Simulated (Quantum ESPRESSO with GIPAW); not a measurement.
# Why F(2) and F(1) differ in the NMR of LaF₃

LaF₃, cubic, space group Fm3̄m (No. 225). The magnetic shielding tensors come from a GIPAW calculation (PBEsol, Quantum ESPRESSO), after atoms and cell had been relaxed. The method adds up four parts: the currents of the core electrons, of the valence electrons as smooth waves, and two corrections for what these waves miss close to the nucleus, one diamagnetic and one paramagnetic.

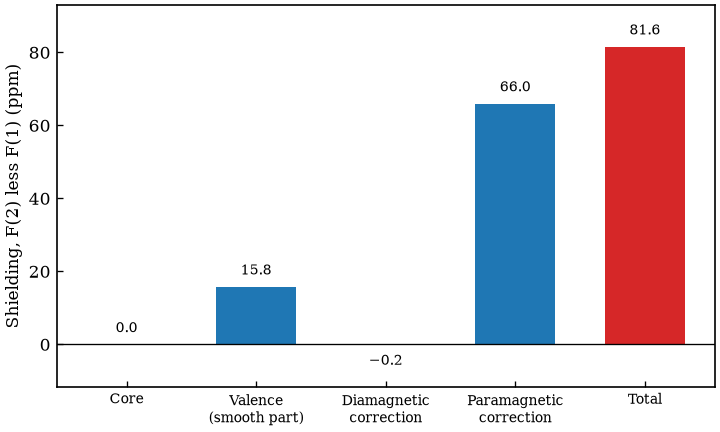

```
site         neighbours   core  valence  diamagnetic corr. paramagnetic corr. shielding (ppm)
F(1)  four La at 2.50 Å  305.8     37.4               43.1              −361.4             25.0
F(2)   six La at 2.89 Å  305.8     53.2               42.9              −295.4            106.6
```

F(2) is shielded by 81.6 ppm more than F(1). Most of this, 66.0 ppm, comes from the paramagnetic correction. The core, though it shields strongly, is taken from the free atom and drops out of the difference. The paramagnetic part depends on how easily the field mixes filled with empty states around the atom, which is where neighbours and bonds tell. NMR of LaF₃ has been measured on another structure (P3̄c1).

Wall times in the study that this comes from, which may hold more runs than are used here (PBEsol, LaF3, 4 atoms, k-mesh 5×5×5, cutoff 85 Ry), all on 4 MPI ranks of Intel Xeon Platinum 8259CL at 2.50GHz (Skylake/Cascade Lake), shared host:

| program | run | wall time |
| --- | --- | --- |
| Quantum ESPRESSO's pw.x | SCF | 69 s |
| Quantum ESPRESSO's gipaw.x | NMR shieldings | 2.2 min |

Each time is that of one step. Some steps read the files of earlier runs, which need not all be listed here.

[This study's Quantum ESPRESSO runs used a patched development version (8.0dev).]
